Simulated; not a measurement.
Single-point calculation of NiO$_{2}$

The run: single-point calculation of NiO$_{2}$ (6 atoms in the cell). Method and program: DFT, PBE, dispersion d3bj, plane waves, PAW, Ueff = 6.2 eV on Ni d, no spin polarisation.

The structure derives from an entry of the Crystallography Open Database. Figures and captions count atoms from 1; the log counts them from 0 in places.

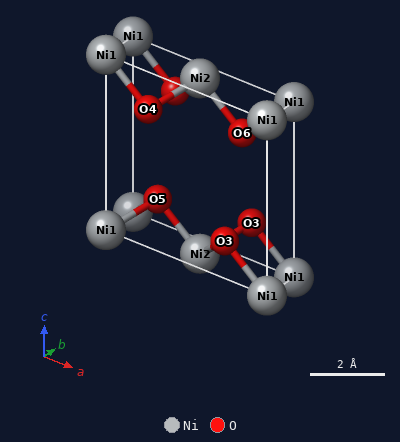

Figure 1. The structure (ball-and-stick view of the cell of the calculation, seen slightly off an axis; atoms are numbered from 1 in the order of the input).

Input file
```yaml
crystal:
  lattice:
    - [4.789707516, 0.0, -0.0052329524]
    - [0.0, 2.765561755, 0.0]
    - [-1.5890446352, 0.0, 4.5643342644]
  atoms:
    - { symbol: Ni, position: [0.0, 0.0, 0.0] }
    - { symbol: Ni, position: [0.5, 0.5, 0.0] }
    - { symbol: O, position: [0.7376638343, 0.0, 0.2133517115] }
    - { symbol: O, position: [0.2623361657, 0.0, 0.7866482885] }
    - { symbol: O, position: [0.2376638343, 0.5, 0.2133517115] }
    - { symbol: O, position: [0.7623361657, 0.5, 0.7866482885] }
basis:
  ecutwfc: 420
kpoints:
  mp_grid: { grid: [6, 10, 6], shift: [0.5, 0.5, 0.5] }
hamiltonian:
  xc: pbe
  dispersion: d3bj
  hubbard: { sites: [{ species: Ni, l: d, u_eff: 6.2 }] }
scf:
  occupations: { method: gaussian, width: 0.02 }
output:
  forces: true
  eigenvalues: true
  stress: true
```

Launched with:
```bash
dft run input.yaml --threads 1 --pin off --max-ram 2560MiB --backend cpu --events-out ev --progress --plain --runs-dir out
```

Log
```
Ni: projections on atomic orbitals take those of the free atom [Ne] 3s2 3p6 3d8 4s2, of charge +0.00 (hamiltonian.pseudopotentials.projection_atoms); the dataset's partial waves leave at most 1.6e-6 of an orbital's norm unspanned inside its sphere
O: projections on atomic orbitals take those of the free atom [He] 2s2 2p4, of charge +0.00 (hamiltonian.pseudopotentials.projection_atoms); the dataset's partial waves leave at most 1.9e-8 of an orbital's norm unspanned inside its sphere
Engine: dft, x86_64-unknown-linux-gnu
Pseudopotentials: kind: paw
Pseudopotential: Ni, paw, valence charge 18, recommended cutoff 420 eV (normal), Ni.paw
Pseudopotential: O, paw, valence charge 6, recommended cutoff 420 eV (normal), O.paw
Functional definition: PBE
  parameter kappa = 0.804
  parameter beta = 0.06672455060314922
  exchange = pbe_x(kappa = kappa, mu = beta*pi^2/3)
  correlation = pbe_c(beta = beta)
Crystal: 6 atoms, lattice volume = 60.437 Å³
Basis set: ecut = 420 eV, 1177 PW (Γ), exchange–correlation on 72×40×72 points (8 copies of the dense FFT grid, shifted against one another)
Bands: 36, of which v1, the nominal top of the filled ones, is band 30 counted from 1 (29 counted from 0)
Symmetry: 8 space group operations
Space group: C2/m (ITA 12), of the structure as read, at distance tolerance 3.9e-5 Å
k-points: 90 of 360
Non-local potential: Ni, projectors of the file, l = 0: 3, l = 1: 2, l = 2: 3, l = 3: 1
Non-local potential: O, projectors of the file, l = 0: 2, l = 1: 2, l = 2: 1
PAW form: soft (Blöchl's): semilocal exchange-correlation on the pseudo side does not see the compensation charge
PAW one-centre angular grid: Ni, 590 points (default); XC on 64 Gauss nodes
PAW one-centre angular grid: O, 110 points (default); XC on 64 Gauss nodes
Initial density: superposition of atomic densities (chi_scale 0.1, normalization cell, long waves of neutral atoms under a Hubbard term (reshape's long-wave potential 0.19 eV rms, cloud 1.90 Å wide))
Initial wavefunctions: pseudopotential atomic-orbital guess
Functional: x = pbe(κ = 0.804, μ = 0.2195149727645171), c = pbe(β = 0.06672455060314922)
SCF iter   1: F=—  HF=-13947.839916 eV  |F-HF|=—  |Δ(HF+E_count)|=         —  Δρ=4.10e-1  dr2=8.53e1  ethr=3.10e-3  ⟨swp⟩=6.4  Hψ=12182  notcnv=0
preconditioner: auto → LDOS  [metal: Δε(μ)=0.010 eV  Ē_g=12.035 eV  σ=0.020 eV  W_gap=0.26  n_scr=22 (ndim 8)  ℏωp=31.7 eV  f_vac=0.127  D(μ)=2.90/eV (n_scr^D=30)  β→1.0]
SCF iter   2: F=—  HF=-14127.799578 eV  |F-HF|=—  |Δ(HF+E_count)|=    1.80e2  Δρ=1.63e0  dr2=1.18e3  ethr=3.10e-3  ⟨swp⟩=10.2  Hψ=16654  notcnv=0  defer=191  recentre
SCF iter   3: F=—  HF=-13937.032084 eV  |F-HF|=—  |Δ(HF+E_count)|=    1.91e2  Δρ=1.21e-1  dr2=3.21e0  ethr=3.10e-3  ⟨swp⟩=4.6  Hψ=13623  notcnv=0  defer=152
SCF iter   4: F=—  HF=-13937.933073 eV  |F-HF|=—  |Δ(HF+E_count)|=   9.01e-1  Δρ=6.98e-2  dr2=2.24e0  ethr=3.10e-3  ⟨swp⟩=3.0  Hψ=7197  notcnv=0  defer=180
SCF iter   5: F=—  HF=-13938.075199 eV  |F-HF|=—  |Δ(HF+E_count)|=   1.42e-1  Δρ=4.90e-2  dr2=7.38e-1  ethr=3.10e-3  ⟨swp⟩=2.3  Hψ=5420  notcnv=0  defer=180
SCF iter   6: F=—  HF=-13937.913929 eV  |F-HF|=—  |Δ(HF+E_count)|=   1.61e-1  Δρ=7.41e-3  dr2=1.79e-2  ethr=1.23e-3  ⟨swp⟩=2.9  Hψ=5209  notcnv=0  defer=180
SCF iter   7: F=—  HF=-13937.917578 eV  |F-HF|=—  |Δ(HF+E_count)|=   3.65e-3  Δρ=2.67e-3  dr2=2.53e-3  ethr=2.99e-5  ⟨swp⟩=2.8  Hψ=5915  notcnv=0  defer=180
SCF iter   8: F=—  HF=-13937.917739 eV  |F-HF|=—  |Δ(HF+E_count)|=   1.61e-4  Δρ=4.42e-4  dr2=7.73e-5  ethr=4.21e-6  ⟨swp⟩=2.0  Hψ=5036  notcnv=0  defer=180
SCF iter   9: F=—  HF=-13937.917729 eV  |F-HF|=—  |Δ(HF+E_count)|=   1.00e-5  Δρ=2.78e-5  dr2=2.71e-7  ethr=1.29e-7  ⟨swp⟩=2.4  Hψ=4553  notcnv=0  defer=180
SCF iter  10: F=-13937.917729 eV  HF=-13937.917729 eV  |F-HF|=1.25e-8  |Δ(HF+E_count)|=   9.03e-9  Δρ=6.28e-6  dr2=1.64e-8  ethr=1.67e-10  ⟨swp⟩=13.3  Hψ=18248  notcnv=0
SCF 1 converged in 10 iterations: F = -13937.917729 eV  dr2 = 1.64e-8
  greatest PAW one-centre occupation: 1.000 electrons in one spin orbital (limit 2), on the Ni atom at site 1 (counted from 0), in its partial waves of l = 0
```

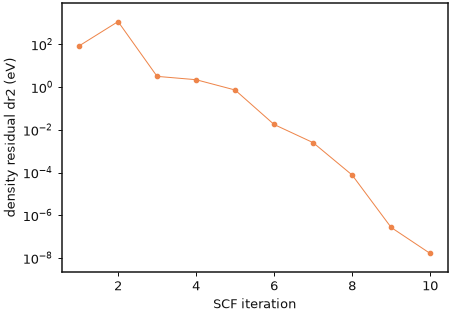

Figure 2. Convergence of the self-consistent field: density residual dr2 against the SCF iteration. The residual comes down, with one marked jump up, by a factor of about 15, at step 2.

```
SCF converged after 10 iterations
Free energy (F): -13937.917729 eV
Harris-Foulkes:  -13937.917729 eV  (|F-HF|=1.25e-8)
Internal energy: -13937.917729 eV  (E = F + TS)
E sigma→0 (E₀):  -13937.917729 eV
Fermi energy:    7.980309 eV
--- Per-component energies (eV) ---
  E_band       = -1006.855977
  E_kinetic    = 1249.632042
  E_local      = -11860.471521  (includes V_loc(G=0)·N_el)
  E_nonlocal   = 1447.651129
  E_hartree    = 4970.960555
  E_xc         = -462.428848
  E_vxc        = -592.292060  (∫ρ·V_xc dr)
  E_hubbard    = 6.327851  (on-site DFT+U / exact-exchange correction)
  E_vhub       = -38.144866  (the Hubbard potential's part of the band-sum identity)
  E_paw        = -3870.748140  (= ΣΔE_a)
  E_vpaw       = -1155.173253  (= ΣTr[D̂ρ^β])
  E_aug_tail   = 0.009754  (compensation charges beyond the density's cutoff)
  E_ewald      = -5417.891580
  E_disp       = -0.958972  (pairwise vdW)
  E_smearing   = -0.000000  (= −TS)
  E_closure    = -0.000000  (closes the sum)
  Σ components = -13937.917729   (vs F -13937.917729, Δ=0.00e0)
--- Forces (eV/Å), atoms counted from 1 ---
  atom   1  Ni     0.00000000    -0.00000000     0.00000000
  atom   2  Ni     0.00000000    -0.00000000     0.00000000
  atom   3  O      0.00012088     0.00000000    -0.00004130
  atom   4  O     -0.00012088    -0.00000000     0.00004130
  atom   5  O      0.00012088     0.00000000    -0.00004130
  atom   6  O     -0.00012088    -0.00000000     0.00004130
  max |Σ_I F_I| component: 1.36e-20 eV/Å
--- Stress (GPa, compression-positive) ---
        5.985818      -0.000000      -0.010587
       -0.000000       5.967982      -0.000000
       -0.010588      -0.000000       0.009976
  P = ⅓ Tr σ = 3.9879 GPa (39.879 kbar)
--- Band table (eV; the first three rows and the last of 90) ---
  k-point 0: bands = ["-96.1251", "-96.1199", "-56.6075", "-56.5654", "-56.5526", "-56.5511", "-56.3188", "-56.3105", "-11.8143", "-10.0286", "-9.7786", "-9.5144", "0.0632", "0.6402", "1.5995", "1.6924", "2.3658", "2.5177", "3.0881", "3.5304", "3.5600", "3.6758", "4.4962", "4.9973", "5.5323", "5.7556", "5.9683", "6.6766", "6.7947", "7.0832", "9.5411", "9.8524", "9.8584", "9.9537", "16.0884", "19.2875"]
  k-point 1: bands = ["-96.1252", "-96.1199", "-56.6075", "-56.5654", "-56.5526", "-56.5511", "-56.3188", "-56.3105", "-11.7509", "-10.0454", "-9.7664", "-9.6251", "0.1330", "0.8804", "1.5943", "1.6948", "2.3635", "2.4253", "3.2200", "3.5370", "3.5624", "3.6687", "4.4511", "5.0501", "5.5685", "5.7422", "5.8320", "6.4621", "6.7656", "6.9171", "9.4063", "9.8132", "9.8608", "9.9724", "16.7885", "19.0574"]
  k-point 2: bands = ["-96.1252", "-96.1199", "-56.6075", "-56.5654", "-56.5526", "-56.5511", "-56.3188", "-56.3105", "-11.6948", "-10.0384", "-9.7775", "-9.7188", "0.1771", "1.0995", "1.5835", "1.6957", "2.3586", "2.3824", "3.2840", "3.5441", "3.5615", "3.6656", "4.4337", "5.0841", "5.5270", "5.7451", "5.8501", "6.1949", "6.7436", "6.8512", "9.2528", "9.7752", "9.8751", "9.9844", "17.7372", "18.4628"]
  k-point 89: bands = ["-96.1200", "-96.1198", "-56.6080", "-56.6069", "-56.5662", "-56.5643", "-56.3107", "-56.3103", "-10.1151", "-9.9263", "-9.8541", "-9.7404", "0.1493", "0.1801", "2.2684", "2.3440", "2.4292", "2.5137", "3.0998", "3.3795", "3.5862", "3.7473", "4.3570", "4.5337", "4.9175", "5.2892", "5.4429", "5.5901", "5.8457", "5.8578", "9.2727", "9.2842", "9.7541", "9.8195", "20.3573", "20.9006"]
Occupation matrices written to [file]
```

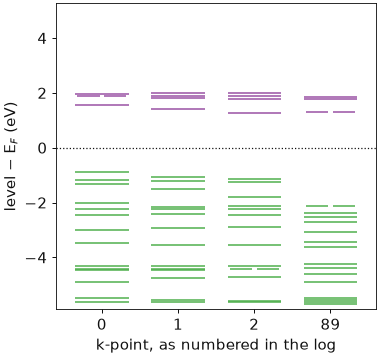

Figure 3. Kohn–Sham levels near the Fermi level (dotted) at the few k-points that the log prints; levels within 0.02 eV of each other stand side by side. Among these points the highest filled and lowest empty levels are 2.17 eV apart; the gap on the full mesh, 1.47 eV, has an edge at a point that isn't printed.

Key numbers

```tsv
quantity	value
outcome	converged
space group (tolerance 0.01 Å)	R-3m (166)
electrons treated	60
free energy	−13937.9177 eV
Fermi energy	7.980 eV
gap on the k-point mesh	1.47 eV
pressure	3.99 GPa
largest force (length of the vector)	under 0.001 eV/Å
hardware	1 thread of Intel Xeon (Sapphire Rapids), 32 GiB of memory available, shared host
wall time	19 s
peak memory	0.59 GiB
```

Remarks

Settings chosen away from the usual ones: kpoints.mp_grid.shift set to [0.5, 0.5, 0.5].
